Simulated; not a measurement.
# GaN: a Ga vacancy, part 3 of 4

Aim: put a Ga vacancy into a supercell of GaN (P6_3mc host), relax it, and see where its spin, its levels and any extra charge sit.

DFT PBE, scalar-relativistic, plane waves, PAW. Earlier steps stand in the parts before.

## 4. The neutral defect

The COD entry's cell or inner coordinates are ideal or old and differ from later refinements, so a difference from it is no clean test against experiment.

input.yaml

```yaml
crystal:
  lattice:
    - [-4.77, 2.753961, 5.166]
    - [4.77, -2.753961, 5.166]
    - [4.77, 8.261882, -5.166]
  atoms:
    - { symbol: Ga, position: [0.3306558686, 0.6619988736, -6.77767e-05] }
    - { symbol: Ga, position: [0.1651903006, -0.0011895642, 0.1640031776] }
    - { symbol: Ga, position: [0.6688669769, 0.4993202586, 0.1679976436] }
    - { symbol: Ga, position: [0.4990321462, 0.8331967271, 0.3332886001] }
    - { symbol: Ga, position: [-0.0019644042, 0.3360225531, 0.3320924564] }
    - { symbol: Ga, position: [0.83259462, 0.6681893816, 0.5010332271] }
    - { symbol: Ga, position: [0.3315032249, 0.1670980457, 0.4988021197] }
    - { symbol: Ga, position: [0.1656980122, 0.4998551744, 0.6666092662] }
    - { symbol: Ga, position: [0.6658994791, 0.0038282622, 0.6677861708] }
    - { symbol: Ga, position: [0.5007339308, 0.3311829917, 0.8318148739] }
    - { symbol: Ga, position: [0.0010928951, 0.8347315328, 0.8357946568] }
    - { symbol: Ga, position: [0.4184791547, 0.0815652196, -7.66571e-05] }
    - { symbol: Ga, position: [0.9110470367, 0.5802206168, -0.0001050893] }
    - { symbol: Ga, position: [0.7473372484, 0.9170730568, 0.1648715678] }
    - { symbol: Ga, position: [0.2478262652, 0.412692796, 0.1677281335] }
    - { symbol: Ga, position: [0.0823409922, 0.7508068428, 0.3328508385] }
    - { symbol: Ga, position: [0.5826155616, 0.2498348656, 0.3336635991] }
    - { symbol: Ga, position: [0.4163347331, 0.5843463631, 0.5009927072] }
    - { symbol: Ga, position: [0.9152915895, 0.0833169158, 0.4988894747] }
    - { symbol: Ga, position: [0.7493977303, 0.4178445947, 0.6669801115] }
    - { symbol: Ga, position: [0.2488802092, 0.9160632205, 0.6661561634] }
    - { symbol: Ga, position: [0.0800051741, 0.2448333535, 0.8321357835] }
    - { symbol: Ga, position: [0.5824834206, 0.7521913875, 0.8350106234] }
    - { symbol: "N", position: [0.0342099207, 0.367346709, -6.3961e-05], spin: 0.44 }
    - { symbol: "N", position: [0.5187982692, 0.8524048781, -7.15198e-05] }
    - { symbol: "N", position: [0.3554385488, 0.1865290663, 0.1666289945] }
    - { symbol: "N", position: [0.8534813123, 0.6890388957, 0.1671114889] }
    - { symbol: "N", position: [0.6866978373, 0.0213086015, 0.332808345] }
    - { symbol: "N", position: [0.1883786965, 0.523426481, 0.3342987047] }
    - { symbol: "N", position: [0.0208351761, 0.8556067856, 0.4996982903] }
    - { symbol: "N", position: [0.5210773524, 0.3558187798, 0.5001257476] }
    - { symbol: "N", position: [0.3538466131, 0.6884416267, 0.6670826296] }
    - { symbol: "N", position: [0.8540028606, 0.1890424021, 0.6655617639] }
    - { symbol: "N", position: [0.6862476506, 0.5218254103, 0.8327069476] }
    - { symbol: "N", position: [0.1887571932, 0.0197862678, 0.8331874881] }
    - { symbol: "N", position: [0.5893021622, 0.2790677661, -8.8888e-05], spin: 0.43 }
    - { symbol: "N", position: [0.103660888, 0.7689580905, -9.89531e-05] }
    - { symbol: "N", position: [0.9452723968, 0.1012858058, 0.1782826652], spin: 0.43 }
    - { symbol: "N", position: [0.4380819986, 0.6036451623, 0.1677770103], spin: 0.08 }
    - { symbol: "N", position: [0.2710219581, 0.9384636942, 0.3327189347] }
    - { symbol: "N", position: [0.7710981789, 0.4397394472, 0.3348996929] }
    - { symbol: "N", position: [0.6042056747, 0.7728927089, 0.5004000592] }
    - { symbol: "N", position: [0.1037659176, 0.2724647392, 0.4994762241] }
    - { symbol: "N", position: [0.9382188356, 0.6056379853, 0.6671096007] }
    - { symbol: "N", position: [0.4361170834, 0.1047250612, 0.6649107072] }
    - { symbol: "N", position: [0.2702098929, 0.4357699431, 0.8321067386], spin: 0.08 }
    - { symbol: "N", position: [0.7669965404, 0.9230769249, 0.8216800637], spin: 0.43 }
magnetization:
  spin_polarized: true
basis:
  ecutwfc: 420
  fft_grid_basis: typed
kpoints:
  mp_grid: { grid: [2, 2, 2] }
hamiltonian:
  xc: pbe
  pseudopotentials: { kind: paw }
scf:
  occupations: { method: gaussian, width: 0.05 }
output:
  forces: true
  stress: false
  eigenvalues: true
  bader: true
  write_density: true
  volumetric_format: npy
  populations: true
```

Launch:

```bash
dft run input.yaml --threads 8 --pin off --max-ram 16384MiB --backend cpu --events-out ev --progress --plain --runs-dir out
```

What it wrote:

```text
Warning: RAYON_NUM_THREADS=8 ignored (pool sized by the plan → 8); use --threads N
Engine: dft, aarch64-unknown-linux-gnu
Pseudopotentials: kind: paw
Pseudopotential: Ga, paw, valence charge 13, recommended cutoff 420 eV (normal), Ga.paw
Pseudopotential: N, paw, valence charge 5, recommended cutoff 420 eV (normal), N.paw
Functional definition: PBE
  parameter kappa = 0.804
  parameter beta = 0.06672455060314922
  exchange = pbe_x(kappa = kappa, mu = beta*pi^2/3)
  correlation = pbe_c(beta = beta)
Crystal: 47 atoms, lattice volume = 542.901 Å³
Basis set: ecut = 420 eV, 10589 PW (Γ), exchange–correlation on 108×108×150 points (8 copies of the dense FFT grid, shifted against one another)
Bands: 258, of which v1, the nominal top of the filled ones, is band 210 counted from 1 (209 counted from 0)
Symmetry: 1 space group operations
Space group: P1 (ITA 1), of the structure as read, at distance tolerance 8.2e-5 Å
Magnetic group: BNS 1.1 (UNI 1), of the structure as read, at distance tolerance 8.2e-5 Å
k-points: 8
Non-local potential: Ga, projectors of the file, l = 0: 2, l = 1: 2, l = 2: 3, l = 3: 1
Non-local potential: N, projectors of the file, l = 0: 2, l = 1: 2, l = 2: 1
PAW form: soft (Blöchl's): semilocal exchange-correlation on the pseudo side does not see the compensation charge
PAW one-centre angular grid: Ga, 590 points (default); XC on 64 Gauss nodes
PAW one-centre angular grid: N, 110 points (default); XC on 64 Gauss nodes
Initial density: superposition of atomic densities (chi_scale 0.1, normalization cell, long waves kept (reshape's long-wave potential 0.19 eV rms))
Starting moments: Σ|m| = 1.89 μB on 6 of 47 sites
Initial wavefunctions: pseudopotential atomic-orbital guess
Functional: x = pbe(κ = 0.804, μ = 0.2195149727645171), c = pbe(β = 0.06672455060314922)
SCF iter   1: F=—  HF=-96254.650116 eV  |F-HF|=—  |Δ(HF+E_count)|=         —  Δρ=5.40e-2 (↑5.34e-2 ↓5.40e-2)  dr2=5.77e1  dr2_m=7.30e-1  M=2.999 μB ∫|m|=3.106 μB  β_m=1.00  ethr=3.10e-3  ⟨swp⟩=5.8  Hψ=13776  notcnv=0  defer=31
preconditioner: auto → Resta (q_TF=auto, 2.613 Å⁻¹)  ε∞=4.8  [insulator: Δε(μ)=0.209 eV  Ē_g=16.833 eV  σ=0.050 eV  W_gap=1.00  n_scr=166 (ndim 8)  ℏωp=32.6 eV  f_vac=0.004  D(μ)=0.05/eV (n_scr^D=0)  ε∞_Penn≈4.8]
spin=Collinear: Resta preconditioning applied to the charge; magnetization (m = ρ↑ − ρ↓) channel mixes plain (no charge-response kernel on spin).
SCF iter   2: F=—  HF=-96243.586314 eV  |F-HF|=—  |Δ(HF+E_count)|=    1.11e1  Δρ=3.00e-2 (↑3.00e-2 ↓3.00e-2)  dr2=1.73e1  dr2_m=1.13e-2  M=3.000 μB ∫|m|=3.205 μB  β_m=1.00  ethr=3.10e-3  ⟨swp⟩=2.0  Hψ=5887  notcnv=0  defer=636
SCF iter   3: F=—  HF=-96239.658184 eV  |F-HF|=—  |Δ(HF+E_count)|=    3.93e0  Δρ=1.40e-2 (↑1.39e-2 ↓1.40e-2)  dr2=2.30e0  dr2_m=6.95e-3  M=3.000 μB ∫|m|=3.243 μB  β_m=0.30  ethr=3.10e-3  ⟨swp⟩=2.2  Hψ=6476  notcnv=0  defer=639
SCF iter   4: F=—  HF=-96239.371656 eV  |F-HF|=—  |Δ(HF+E_count)|=   2.87e-1  Δρ=3.54e-3 (↑3.54e-3 ↓3.13e-3)  dr2=2.50e-1  dr2_m=2.62e-3  M=3.000 μB ∫|m|=3.243 μB  β_m=0.30  ethr=5.48e-4  ⟨swp⟩=2.1  Hψ=4805  notcnv=0  defer=681
SCF iter   5: F=—  HF=-96239.398558 eV  |F-HF|=—  |Δ(HF+E_count)|=   2.69e-2  Δρ=2.45e-3 (↑2.36e-3 ↓2.45e-3)  dr2=7.14e-2  dr2_m=3.04e-3  M=3.000 μB ∫|m|=3.254 μB  β_m=0.30  ethr=5.96e-5  ⟨swp⟩=2.0  Hψ=4239  notcnv=0  defer=681
SCF iter   6: F=—  HF=-96239.442312 eV  |F-HF|=—  |Δ(HF+E_count)|=   4.38e-2  Δρ=1.78e-3 (↑1.48e-3 ↓1.78e-3)  dr2=2.35e-2  dr2_m=2.60e-3  M=3.000 μB ∫|m|=3.260 μB  β_m=0.30  ethr=1.71e-5  ⟨swp⟩=2.0  Hψ=5541  notcnv=0  defer=681
SCF iter   7: F=—  HF=-96239.465299 eV  |F-HF|=—  |Δ(HF+E_count)|=   2.30e-2  Δρ=6.10e-4 (↑6.10e-4 ↓5.78e-4)  dr2=9.28e-4  dr2_m=1.46e-3  M=3.000 μB ∫|m|=3.262 μB  β_m=0.30  ethr=5.61e-6  ⟨swp⟩=2.0  Hψ=6839  notcnv=0  defer=681
SCF iter   8: F=—  HF=-96239.468762 eV  |F-HF|=—  |Δ(HF+E_count)|=   3.46e-3  Δρ=4.91e-4 (↑4.91e-4 ↓4.13e-4)  dr2=3.52e-4  dr2_m=8.84e-4  M=3.000 μB ∫|m|=3.267 μB  β_m=0.30  ethr=2.21e-7  ⟨swp⟩=2.0  Hψ=6523  notcnv=0  defer=681
Mixer restart at iter 8: flushing history
spin-set hold released at iteration 8 (site moments contracting): the magnetisation degrees of freedom join the quasi-Newton model from the next iteration; the mixer history was flushed
SCF iter   9: F=—  HF=-96239.470516 eV  |F-HF|=—  |Δ(HF+E_count)|=   1.75e-3  Δρ=3.68e-4 (↑3.68e-4 ↓3.47e-4)  dr2=1.94e-4  dr2_m=5.61e-4  M=3.000 μB ∫|m|=3.270 μB  β_m=0.65  ethr=8.40e-8  ⟨swp⟩=2.0  Hψ=6481  notcnv=0  defer=681
SCF iter  10: F=—  HF=-96239.472635 eV  |F-HF|=—  |Δ(HF+E_count)|=   2.12e-3  Δρ=7.55e-5 (↑7.55e-5 ↓4.93e-5)  dr2=3.89e-5  dr2_m=8.33e-6  M=3.000 μB ∫|m|=3.283 μB  β_m=0.71  ethr=4.62e-8  ⟨swp⟩=2.8  Hψ=7005  notcnv=0  defer=681
SCF iter  11: F=—  HF=-96239.473107 eV  |F-HF|=—  |Δ(HF+E_count)|=   4.72e-4  Δρ=4.62e-5 (↑1.41e-5 ↓4.62e-5)  dr2=2.54e-5  dr2_m=2.54e-6  M=3.000 μB ∫|m|=3.284 μB  β_m=0.71  ethr=9.28e-9  ⟨swp⟩=2.4  Hψ=7410  notcnv=0  defer=681
SCF iter  12: F=—  HF=-96239.473110 eV  |F-HF|=—  |Δ(HF+E_count)|=   3.40e-6  Δρ=2.01e-5 (↑7.52e-6 ↓2.01e-5)  dr2=4.14e-6  dr2_m=4.63e-7  M=3.000 μB ∫|m|=3.285 μB  β_m=0.80  ethr=6.06e-9  ⟨swp⟩=2.0  Hψ=5401  notcnv=0  defer=681
SCF iter  13: F=—  HF=-96239.473112 eV  |F-HF|=—  |Δ(HF+E_count)|=   1.29e-6  Δρ=9.02e-6 (↑4.65e-6 ↓9.02e-6)  dr2=1.32e-6  dr2_m=6.36e-8  M=3.000 μB ∫|m|=3.285 μB  β_m=0.69  ethr=9.89e-10  ⟨swp⟩=2.0  Hψ=6636  notcnv=0  defer=681
SCF iter  14: F=-96239.473112 eV  HF=-96239.473112 eV  |F-HF|=9.02e-9  |Δ(HF+E_count)|=   9.32e-8  Δρ=1.86e-6 (↑1.37e-6 ↓1.86e-6)  dr2=6.56e-8  dr2_m=1.68e-9  M=3.000 μB ∫|m|=3.286 μB  ethr=2.39e-11  ⟨swp⟩=10.2  Hψ=21829  notcnv=0
SCF 1 converged in 14 iterations: F = -96239.473112 eV  dr2 = 6.56e-8
SCF converged after 14 iterations
Magnetization: 3.0000 μB (211.0000 up, 208.0000 down)
Absolute magnetization: 3.2896 μB (∫|ρ↑−ρ↓|, with the PAW one-centre terms)
Spin contamination: 0.0153 ħ² per cell (⟨S²⟩ above its minimum at these occupations)
Per-site moments (μB) at R_I (Å): [(-0.000370629632491889, 0.8006856597620581), (0.0035447151660894503, 0.7864348630003866), (0.003386526397984447, 0.7864517775173356), (0.004271938750670161, 0.80072212135599), (0.002727860301641943, 0.7864253769903126), (0.0003362877937629019, 0.8005757910630937), (0.0003354245328180712, 0.8005700863211022), (0.004273399501776424, 0.80070485352255), (0.0027304564161455833, 0.7864211977941925), (0.003386910723814814, 0.7864134494177237), (0.0035514872826599027, 0.7864262250024788), (0.003358053372374565, 0.7872557237466548), (0.002467146661602624, 0.7870732580560172), (0.0031514530689135726, 0.7881561487780807), (0.0024541711568221445, 0.7873434795576554), (0.00010933208639878731, 0.8002178809750053), (0.00016684249913890336, 0.7999359614042482), (2.3422305967627872e-5, 0.8005094367137621), (2.268068870857636e-5, 0.8005103517203924), (0.00011011569699786279, 0.8002254979235063), (0.00016705421946649495, 0.7998868983113858), (0.0024496930290788454, 0.787366371644761), (0.0031540088616853336, 0.7881103860726866), (0.4437808251859433, 0.7870732580560172), (0.03063176958160868, 0.796648559718195), (0.01717897553609413, 0.7985924534684901), (0.016156204058199494, 0.7981143959456887), (0.017764713355417416, 0.8002770291714569), (0.004391510940338985, 0.7997067780418923), (0.0028322745502570197, 0.8010703177048382), (0.0028293785768922037, 0.8009935062397121), (0.017768698237973005, 0.8002292212840927), (0.004389509474100583, 0.7997083123500895), (0.016165264589701158, 0.798071398871857), (0.017166380311755297, 0.7985708332312532), (0.43016777480039714, 0.7864134494177237), (0.042290478465908214, 0.7980324804701494), (0.43045039842793514, 0.7864253769903126), (0.07828620068365544, 0.8011940632974204), (0.04407305211745888, 0.80072212135599), (0.007090101928156733, 0.7978896071229583), (0.04402054823868114, 0.8009368608209624), (0.04407397453669687, 0.8009571621535534), (0.044036887068146804, 0.80070485352255), (0.0070941119033667, 0.7978859112535793), (0.07834188208776145, 0.8012014231848772), (0.4296729458046893, 0.7864211977941925)]
Free energy (F): -96239.473112 eV
Harris-Foulkes:  -96239.473112 eV  (|F-HF|=9.02e-9)
Internal energy: -96239.473112 eV  (E = F + TS)
E sigma→0 (E₀):  -96239.473112 eV
Fermi energy:    9.490164 eV
--- Per-component energies (eV) ---
  E_band       = -253.971944
  E_kinetic    = 5817.145453
  E_local      = -46655.581351  (includes V_loc(G=0)·N_el)
  E_nonlocal   = 10959.098257
  E_hartree    = 21429.907219
  E_xc         = -3022.535085
  E_vxc        = -3161.331913  (∫ρ·V_xc dr)
  E_paw        = -48892.463867  (= ΣΔE_a)
  E_vpaw       = -10073.112401  (= ΣTr[D̂ρ^β])
  E_aug_tail   = 0.000547  (compensation charges beyond the density's cutoff)
  E_ewald      = -35875.044285
  E_smearing   = -0.000000  (= −TS)
  E_closure    = 0.000000  (closes the sum)
  Σ components = -96239.473112   (vs F -96239.473112, Δ=0.00e0)
--- Forces (eV/Å), atoms counted from 1 ---
  atom   1  Ga    -0.00227028     0.00063006     0.00087945
  atom   2  Ga     0.00196927     0.00108573    -0.00321037
  atom   3  Ga    -0.00408267    -0.00220598    -0.00768973
  atom   4  Ga     0.00095076    -0.00064617     0.00197148
  atom   5  Ga     0.00132626    -0.00041455    -0.00172566
  atom   6  Ga    -0.00122015    -0.00032105     0.00006528
  atom   7  Ga    -0.00066096     0.00013532    -0.00250446
  atom   8  Ga    -0.00016138    -0.00078458     0.00191703
  atom   9  Ga     0.00322183    -0.00241181    -0.00166930
  atom  10  Ga     0.00136037     0.00458470    -0.00379673
  atom  11  Ga    -0.00004705     0.00136443    -0.00463872
  atom  12  Ga    -0.00113061     0.00017177     0.01504839
  atom  13  Ga     0.00879381    -0.00351695     0.00368813
  atom  14  Ga    -0.00320731    -0.00005859     0.00868116
  atom  15  Ga    -0.00478177     0.00947361     0.00251417
  atom  16  Ga     0.00227218    -0.00285380    -0.00227077
  atom  17  Ga     0.00084418    -0.00137148     0.00195066
  atom  18  Ga    -0.00086930     0.00083808    -0.00144891
  atom  19  Ga    -0.00328556    -0.00073379    -0.00044490
  atom  20  Ga     0.00446570     0.00053542    -0.00100884
  atom  21  Ga     0.00216377    -0.00256572     0.00175824
  atom  22  Ga    -0.00868536    -0.00088468     0.00473362
  atom  23  Ga    -0.00025060     0.00176072     0.00458470
  atom  24  N     -0.00108342    -0.00089486     0.00148102
  atom  25  N      0.00066559    -0.00032561    -0.00069737
  atom  26  N      0.00075448    -0.00304597    -0.00508230
  atom  27  N     -0.00070584     0.00391878     0.00061346
  atom  28  N      0.00014811     0.00099792    -0.00259745
  atom  29  N      0.00140387    -0.00254319     0.00096683
  atom  30  N      0.00013268     0.00132120     0.00039865
  atom  31  N      0.00156403    -0.00037821    -0.00032380
  atom  32  N     -0.00257680    -0.00043618    -0.00214205
  atom  33  N      0.00302691     0.00108137     0.00079659
  atom  34  N     -0.00404049    -0.00145293     0.00067079
  atom  35  N      0.00561280     0.00134801    -0.00551989
  atom  36  N     -0.00927163     0.00646570     0.00118723
  atom  37  N     -0.00105269     0.00067421    -0.00163377
  atom  38  N     -0.00164425    -0.00488269     0.00133944
  atom  39  N      0.00588219    -0.00678174    -0.00201743
  atom  40  N     -0.00022463     0.00144356     0.00102313
  atom  41  N     -0.00212082     0.00021686    -0.00210843
  atom  42  N     -0.00268518    -0.00310757    -0.00039256
  atom  43  N      0.00138009     0.00413808    -0.00218319
  atom  44  N      0.00018697    -0.00059573     0.00052447
  atom  45  N     -0.00062013     0.00256325    -0.00157232
  atom  46  N      0.00762047    -0.00306165    -0.00067467
  atom  47  N      0.00096050     0.00151314     0.00054220
  max |Σ_I F_I| component: 2.80e-5 eV/Å
--- Band table (eV; the first three rows and the last of 16) ---
[... 4 lines left out ...]
--- Löwdin populations: 47 sites ---
  site symbol       q [e]    m [muB]
     0     Ga     12.2178    -0.0081
     1     Ga     12.2206    -0.0146
     2     Ga     12.2207    -0.0145
     3     Ga     12.2251     0.0040
     4     Ga     12.2200    -0.0147
     5     Ga     12.2211    -0.0026
     6     Ga     12.2211    -0.0026
     7     Ga     12.2251     0.0040
     8     Ga     12.2200    -0.0147
     9     Ga     12.2208    -0.0145
    10     Ga     12.2206    -0.0146
    11     Ga     12.2176    -0.0141
    12     Ga     12.2184    -0.0156
    13     Ga     12.2192    -0.0143
    14     Ga     12.2182    -0.0163
    15     Ga     12.2196    -0.0021
    16     Ga     12.2224    -0.0014
    17     Ga     12.2217    -0.0024
    18     Ga     12.2217    -0.0024
    19     Ga     12.2195    -0.0021
    20     Ga     12.2224    -0.0014
    21     Ga     12.2182    -0.0163
    22     Ga     12.2192    -0.0143
    23      N      5.5785     0.6332
    24      N      5.7268     0.0417
    25      N      5.7370     0.0234
    26      N      5.7374     0.0220
    27      N      5.7363     0.0236
    28      N      5.7387     0.0061
    29      N      5.7383     0.0039
    30      N      5.7384     0.0039
    31      N      5.7362     0.0236
    32      N      5.7387     0.0061
    33      N      5.7374     0.0220
    34      N      5.7370     0.0234
    35      N      5.5862     0.6148
    36      N      5.7319     0.0558
    37      N      5.5855     0.6155
    38      N      5.7236     0.1018
    39      N      5.7306     0.0571
    40      N      5.7391     0.0096
    41      N      5.7302     0.0569
    42      N      5.7302     0.0570
    43      N      5.7306     0.0571
    44      N      5.7391     0.0097
    45      N      5.7236     0.1019
    46      N      5.5858     0.6143
  spilling = 0.002176 (of n_electrons = 419.000000)
--- Bader charges: 47 sites ---
  site symbol  charge [e]  shift [e]    m [muB]
     0     Ga      1.5747     0.0123    -0.0027
     1     Ga      1.5778     0.0131     0.0012
     2     Ga      1.5779     0.0131     0.0011
     3     Ga      1.5680     0.0124     0.0081
     4     Ga      1.5782     0.0129    -0.0002
     5     Ga      1.5734     0.0124    -0.0005
     6     Ga      1.5734     0.0124    -0.0005
     7     Ga      1.5680     0.0124     0.0081
     8     Ga      1.5781     0.0129    -0.0002
     9     Ga      1.5779     0.0131     0.0011
    10     Ga      1.5777     0.0131     0.0012
    11     Ga      1.5793     0.0129     0.0008
    12     Ga      1.5800     0.0129    -0.0005
    13     Ga      1.5788     0.0129     0.0006
    14     Ga      1.5795     0.0129    -0.0008
    15     Ga      1.5742     0.0125    -0.0007
    16     Ga      1.5731     0.0125    -0.0003
    17     Ga      1.5734     0.0124    -0.0008
    18     Ga      1.5734     0.0124    -0.0008
    19     Ga      1.5742     0.0125    -0.0007
    20     Ga      1.5731     0.0126    -0.0003
    21     Ga      1.5795     0.0129    -0.0008
    22     Ga      1.5788     0.0129     0.0006
    23      N     -1.2677     0.0106     0.5982
    24      N     -1.5425     0.0131     0.0362
    25      N     -1.5617     0.0128     0.0202
    26      N     -1.5624     0.0129     0.0189
    27      N     -1.5635     0.0124     0.0214
    28      N     -1.5675     0.0126     0.0046
    29      N     -1.5699     0.0124     0.0032
    30      N     -1.5700     0.0124     0.0032
    31      N     -1.5635     0.0124     0.0214
    32      N     -1.5675     0.0126     0.0046
    33      N     -1.5624     0.0129     0.0189
    34      N     -1.5617     0.0128     0.0202
    35      N     -1.2733     0.0107     0.5824
    36      N     -1.5501     0.0125     0.0505
    37      N     -1.2729     0.0107     0.5831
    38      N     -1.5360     0.0118     0.0946
    39      N     -1.5520     0.0122     0.0533
    40      N     -1.5666     0.0129     0.0079
    41      N     -1.5517     0.0122     0.0532
    42      N     -1.5517     0.0122     0.0533
    43      N     -1.5520     0.0122     0.0532
    44      N     -1.5666     0.0129     0.0079
    45      N     -1.5359     0.0118     0.0947
    46      N     -1.2733     0.0107     0.5820
  estimated error of the sums over rays = 4.9e-4 e
```

Wall time 1.8 min (8 threads of Arm Neoverse V2, shared host); peak memory 5.4 GiB.

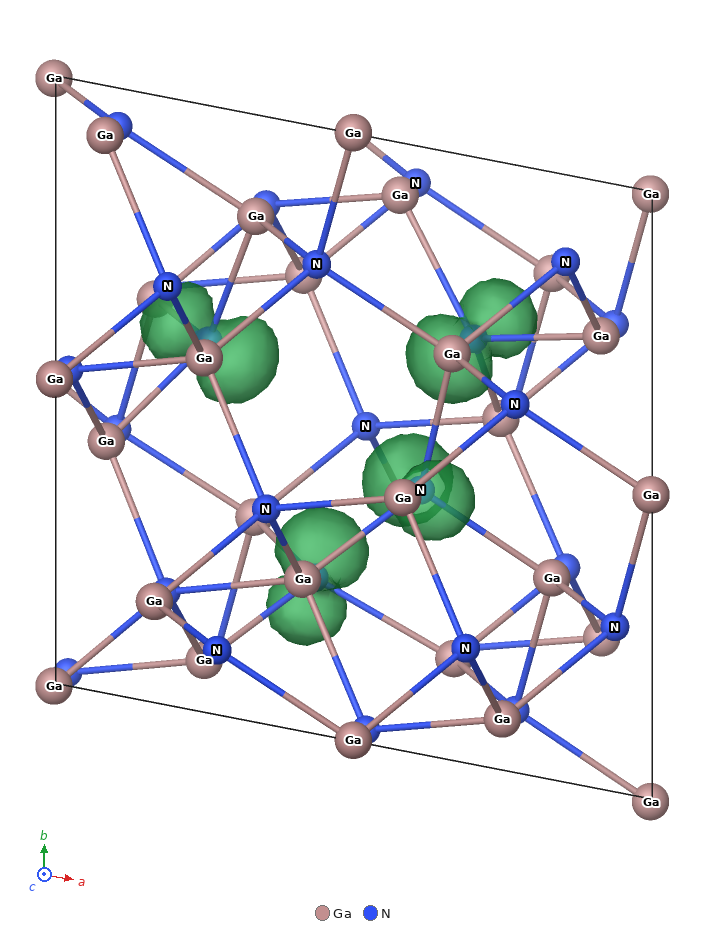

Spin density (up less down): green surfaces at +0.15 (nothing reaches −0.15) e/Å³, in the supercell (defect at the centre) seen along the c axis.

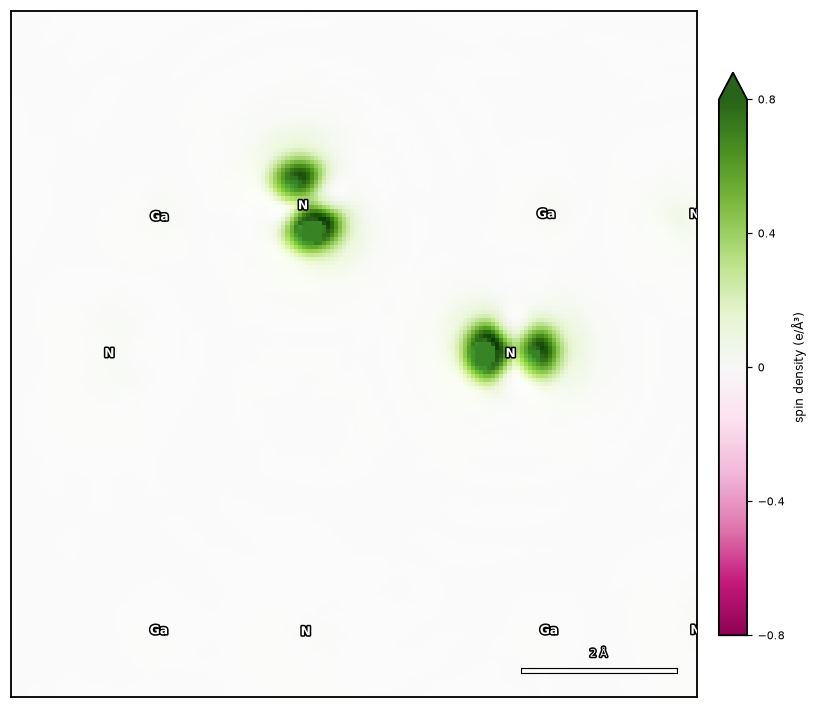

Second picture: a map on a plane through the defect site (centre) and two of its neighbours.

How large is the moment, and where does it sit?

- The supercell carries 3.0 μB.
- The unpaired spin is localised: about 80 % lies on the atoms within 3.2 Å of the site, which are 35 % of all atoms; mostly on four N atoms 2.1 Å from the site (75 % together).

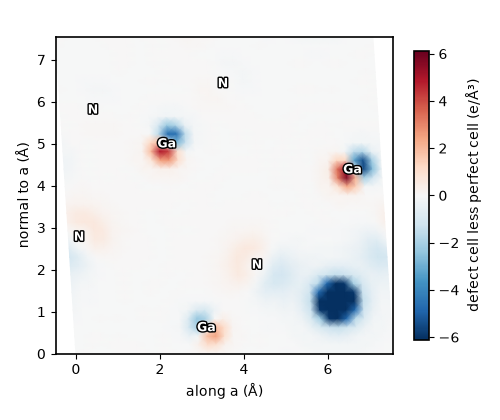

Density of the defect cell less that of the perfect one in a lattice plane of the grid's cell (edges 7.55 and 7.55 Å, at 1.000 of the third edge), which holds Ga and N; moved atoms show as pairs of gain and loss.

(Continued in part 4 of 4.)
